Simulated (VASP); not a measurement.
## CmAs: a set of VASP runs

Several runs on CmAs, each with its own level, job or cell. The steps: reference run, self-consistent run (LDA, through ASE), changed input and full relaxation (PBE + rVV10 + U, through ASE). Left out of this account: 3 further runs (bands with LAK and optics: it ended without a result to show; vcrelax: its energy ran away). The start is a cell from a database of measured crystal structures.

Main program and level: VASP 6.6.1; PBE, spin-polarised from a ferromagnetic start (one magnetic atom a cell); plane waves and PAW (Cm, As), in the first sound run; inputs show where later runs differ.

## (1) Starting point

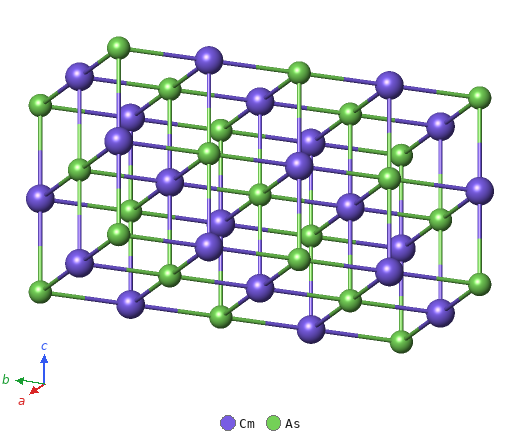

The cell as given, from a free direction (curium blue, arsenic green). 1×2×1 cells are drawn. This picture shows the conventional cell, with its axes. Some periodic images of atoms are drawn too.

Coordinates:

```
Cm As
1.0
     0.00000    2.95050    2.95050
     2.95050    0.00000    2.95050
     2.95050    2.95050    0.00000
Cm As
1 1
Direct
  0.50000 0.50000 0.50000
  0.00000 0.00000 0.00000
```

## (2) Reference run

A single point gives energy, forces and stress at these settings. PBE, the usual starting point, adds the gradient of the density.

File INCAR:

```
SYSTEM = CmAs
PREC = Accurate
ENCUT = 400
EDIFF = 1E-06
NELM = 100
ISMEAR = -1
SIGMA = 0.05
LREAL = .FALSE.
ALGO = Normal
GGA = PE
ISPIN = 2
MAGMOM = 7 0
LMAXMIX = 6
LORBIT = 11
LWAVE = .FALSE.
LCHARG = .FALSE.
ISIF = 2
```

File POSCAR:

```
CmAs
1.0
    0.0000000000      2.9505000000      2.9505000000
    2.9505000000      0.0000000000      2.9505000000
    2.9505000000      2.9505000000      0.0000000000
Cm As
1 1
Direct
    0.5000000000      0.5000000000      0.5000000000
    0.0000000000      0.0000000000      0.0000000000
```

File KPOINTS:

```
Automatic mesh
0
Gamma
8 8 8
0 0 0
```

Potentials, in the order of the species: Cm and As (PBE family, release 64).

Run with:

```bash
$ mpirun -np 1 vasp_std
```

The program printed:

```text
[banner, memory and clock lines left out]
running    1 mpi-ranks, on    1 nodes
 distrk:  each k-point on    1 cores,    1 groups
 distr:  one band on    1 cores,    1 groups

 POSCAR found type information on POSCAR CmAs
 POSCAR found :  2 types and       2 ions
 LDA part: xc-table for (Slater+PW92), standard interpolation
 POSCAR, INCAR and KPOINTS ok, starting setup
 FFT: planning ... GRIDC
 FFT: planning ... GRID_SOFT
 FFT: planning ... GRID
 WAVECAR not read
 entering main loop
       N       E                     dE             d eps       ncg     rms          rms(c)
DAV:   1     0.136408886937E+03    0.13641E+03   -0.94357E+03  2212   0.126E+03
DAV:   2    -0.680500972162E+01   -0.14321E+03   -0.13652E+03  2593   0.250E+02
DAV:   3    -0.272530458790E+02   -0.20448E+02   -0.20083E+02  2510   0.952E+01
DAV:   4    -0.288913194809E+02   -0.16383E+01   -0.16289E+01  3766   0.210E+01
DAV:   5    -0.289139059318E+02   -0.22586E-01   -0.22578E-01  2698   0.237E+00    0.267E+01
DAV:   6    -0.851189838192E+02   -0.56205E+02   -0.82735E+02  3695   0.153E+02    0.116E+02
DAV:   7    -0.298426813574E+02    0.55276E+02   -0.70676E+01  3102   0.508E+01    0.536E+01
DAV:   8    -0.249104168790E+02    0.49323E+01   -0.43745E+01  2944   0.423E+01    0.181E+01
DAV:   9    -0.253118736095E+02   -0.40146E+00   -0.24342E+00  3186   0.114E+01    0.138E+01
DAV:  10    -0.250355832969E+02    0.27629E+00   -0.72786E-01  3137   0.838E+00    0.101E+01
DAV:  11    -0.249660530172E+02    0.69530E-01   -0.42758E-01  3359   0.790E+00    0.725E+00
DAV:  12    -0.250433975686E+02   -0.77345E-01   -0.20201E-01  3179   0.549E+00    0.474E+00
DAV:  13    -0.251317771645E+02   -0.88380E-01   -0.10902E-01  3081   0.338E+00    0.226E+00
DAV:  14    -0.251378708139E+02   -0.60936E-02   -0.17396E-02  3323   0.828E-01    0.228E+00
DAV:  15    -0.250742252816E+02    0.63646E-01   -0.94082E-02  2664   0.438E+00    0.143E+00
DAV:  16    -0.250697615205E+02    0.44638E-02   -0.16276E-02  3692   0.109E+00    0.157E+00
DAV:  17    -0.250687384880E+02    0.10230E-02   -0.83408E-04  2852   0.204E-01    0.120E+00
DAV:  18    -0.250663719801E+02    0.23665E-02   -0.93461E-03  2656   0.135E+00    0.666E-01
DAV:  19    -0.250668800683E+02   -0.50809E-03   -0.18246E-03  3732   0.342E-01    0.266E-01
DAV:  20    -0.250669073452E+02   -0.27277E-04   -0.11688E-04  3313   0.923E-02    0.141E-01
DAV:  21    -0.250668994206E+02    0.79246E-05   -0.89892E-05  3048   0.123E-01    0.313E-02
DAV:  22    -0.250668998162E+02   -0.39558E-06   -0.73496E-06  2830   0.221E-02
   1 F= -.25066900E+02 E0= -.25065498E+02  d E =-.280324E-02  mag=     6.9703
```

Run time: 85 s. Hardware: 1 MPI rank of AMD EPYC 7R43, shared host; peak memory 0.17 GiB.

Lines that name or quote the potential files are left out of all logs, and their timing lines are given in words.

From OUTCAR (step 2):

```text
ion  position               nearest neighbor table
   1  0.500  0.500  0.500-   2 2.95   2 2.95   2 2.95   2 2.95   2 2.95   2 2.95
   2  0.000  0.000  0.000-   1 2.95   1 2.95   1 2.95   1 2.95   1 2.95   1 2.95

  LATTYP: Found a face centered cubic cell.
 ALAT       =     5.9010000000

 Subroutine GETGRP returns: Found 48 space group operations
 (whereof 48 operations were pure point group operations)

The static configuration has the point symmetry O_h .

 Found     29 irreducible k-points:

   k-points           NKPTS =     29   k-points in BZ     NKDIM =     29   number of bands    NBANDS=     19

   dimension x,y,z NGX =    28 NGY =   28 NGZ =   28
   dimension x,y,z NGXF=    56 NGYF=   56 NGZF=   56

   ENCUT  =  400.0 eV  29.40 Ry    5.42 a.u.   6.80  6.80  6.80*2*pi/ulx,y,z

   NELECT =      23.0000    total number of electrons

 k-points in reciprocal lattice and weights: Automatic mesh
   0.00000000  0.00000000  0.00000000       0.002
   0.12500000  0.00000000  0.00000000       0.016
   0.25000000  0.00000000  0.00000000       0.016
   0.37500000  0.00000000  0.00000000       0.016
   0.50000000  0.00000000  0.00000000       0.008
   0.12500000  0.12500000  0.00000000       0.012
   0.25000000  0.12500000  0.00000000       0.047
   0.37500000  0.12500000  0.00000000       0.047
   0.50000000  0.12500000  0.00000000       0.047
[...]
-0.37500000  0.50000000  0.12500000       0.023
  -0.25000000  0.50000000  0.25000000       0.012

 average (electrostatic) potential at core
       1 -87.0003       2 -46.1832

 E-fermi :   7.5170

 spin component 1
 k-point     1 :       0.0000    0.0000    0.0000
  band No.  band energies     occupation
    ...
      8       4.4289      1.00000
      9       4.7651      1.00000
     10       5.0026      1.00000
     11       5.0026      1.00000
     12       5.0026      1.00000
     13       8.4792      0.00000
     14       8.4792      0.00000
     15       8.4792      0.00000
     16       8.6375      0.00000
     17       8.6375      0.00000
    ...

 k-point     2 :       0.1250    0.0000    0.0000
  band No.  band energies     occupation
    ...
     11       4.9701      1.00000
     12       5.0038      1.00000
     13       6.9658      0.99998
     14       7.4519      0.78623
     15       7.4519      0.78623
     16       8.8837      0.00000
     17       8.8837      0.00000
     18       9.0007      0.00000
     19      10.8742      0.00000

 k-point     3 :       0.2500    0.0000    0.0000
  band No.  band energies     occupation
    ...
     11       4.9034      1.00000
     12       5.0067      1.00000
     13       5.6266      1.00000
     14       6.3427      1.00000
     15       6.3427      1.00000
     16       9.3823      0.00000
     17       9.6515      0.00000
     18       9.6515      0.00000
     19      12.8530      0.00000

 k-point     4 :       0.3750    0.0000    0.0000
  band No.  band energies     occupation
    ...
     11       4.8518      1.00000
     12       5.0096      1.00000
     13       5.1000      1.00000
     14       5.5415      1.00000
     15       5.5415      1.00000
     16      10.1677      0.00000
     17      10.6853      0.00000
     18      10.6853      0.00000
     19      13.1669      0.00000

 k-point     5 :       0.5000    0.0000    0.0000
  band No.  band energies     occupation
    ...
     11       4.9325      1.00000
     12       5.0108      1.00000
     13       5.0110      1.00000
     14       5.0952      1.00000
     15       5.0952      1.00000
     16      11.3042      0.00000
     17      11.3042      0.00000
     18      11.3758      0.00000
     19      11.5849      0.00000

 k-point     6 :       0.1250    0.1250    0.0000
  band No.  band energies     occupation
    ...
      9       4.7826      1.00000
     10       4.9727      1.00000
     11       4.9727      1.00000
     12       4.9753      1.00000
     13       6.4979      1.00000
     14       7.6854      0.03331
     15       7.6854      0.03331
     16       8.1005      0.00001
     17       9.6746      0.00000
     18       9.9365      0.00000
    ...

  Total        0.1556477      0.1556477      0.1556477     -0.0000000      0.0000000      0.0000000
  in kB        4.8544110      4.8544110      4.8544110     -0.0000000      0.0000000      0.0000000
  external PRESSURE =       4.8544110 kB  Pullay stress =       0.0000000 kB

  energy-cutoff  :      400.00
  volume of cell :       51.37
      direct lattice vectors                 reciprocal lattice vectors
     0.000000000  2.950500000  2.950500000    -0.169462803  0.169462803  0.169462803
     2.950500000  0.000000000  2.950500000     0.169462803 -0.169462803  0.169462803
     2.950500000  2.950500000  0.000000000     0.169462803  0.169462803 -0.169462803

 POSITION                                       TOTAL-FORCE (eV/Angst)
 -----------------------------------------------------------------------------------
      2.95050      2.95050      2.95050        -0.000000      0.000000      0.000000
      0.00000      0.00000      0.00000         0.000000     -0.000000     -0.000000
 -----------------------------------------------------------------------------------
    total drift:                                0.000000      0.000000      0.000000

  FREE ENERGIE OF THE ION-ELECTRON SYSTEM (eV)
  ---------------------------------------------------
  free  energy   TOTEN  =       -25.0668998162 eV

  energy  without entropy=      -25.0640965755  energy(sigma->0) =      -25.06549820

 total charge
# of ion       s       p       d       f       tot
--------------------------------------------------
    1        2.153   6.273   0.739   6.983  16.148
    2        1.209   1.638   0.019   0.000   2.866
--------------------------------------------------
tot          3.362   7.911   0.758   6.983  19.014

 magnetization (x)
# of ion       s       p       d       f       tot
--------------------------------------------------
    1        0.019  -0.104   0.167   6.657   6.740
    2       -0.011  -0.090   0.009   0.000  -0.091
--------------------------------------------------
tot          0.009  -0.194   0.176   6.657   6.648

[... 6 further parts left out ...]
```

The cell holds one magnetic atom, so no antiferromagnetic order fits into it. The k-mesh is coarse for a metal. Without U or exact exchange the f electrons of Cm come out too delocalised, which can shrink the cell and pin f bands at the Fermi level. LASPH is off, so gradient terms of the non-spherical density inside the spheres are left out; for open d or f shells this can shift gaps and moments.

This step gave:

```
SCF cycles                                        : 22
electrons                                         : 23
bands                                             : 19
irreducible k-points                              : 29
symmetry operations                               : 48
free energy (TOTEN)                               : -25.07 eV
energy at zero smearing                           : -25.07 eV
Fermi energy                                      : 7.517 eV
pressure                                          : 0.4854 GPa
moment of the cell, from the last line of the log : 6.970 μB
metallic                                          : yes
```

Spin moment in the PAW sphere by atom:

```tsv
atom	spin moment in the PAW sphere (μB)
Cm1	6.74
As2	-0.09
```

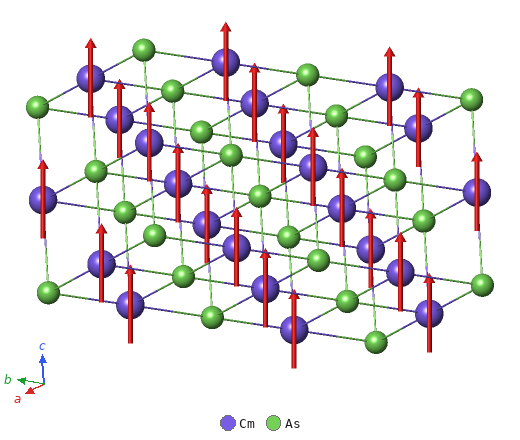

Spin moment in the PAW sphere as arrows, the longest 6.74 μB. Up and down stand for the sign. Arrows give size and sign along the axis of quantisation, drawn up and down the page. 1×2×1 conventional cells are drawn. Some periodic images of atoms are drawn too.

The pressure is 0.49 GPa and the largest force 0.000 eV/Å.

(Continued in part 2 of 3.)

[Lines on the potential files, build, host, timing and source positions are cut from VASP's logs without a mark.]

[Logs are printed without paths, hosts, clocks, repeated set-up lines and the standing remarks that a program may print on its own settings, such as how far it seeks lower states.]

[Hosts, paths, dates, database ids (printed as entryN), source tags and the programs' standing remarks are cut or masked in the printed files.]

[A measured line is paired with the nearest computed mode of its activity, which favours agreement.]

[In band tables of VASP the shares of atoms and orbitals are scaled to a sum of 1 inside the atoms' spheres.]
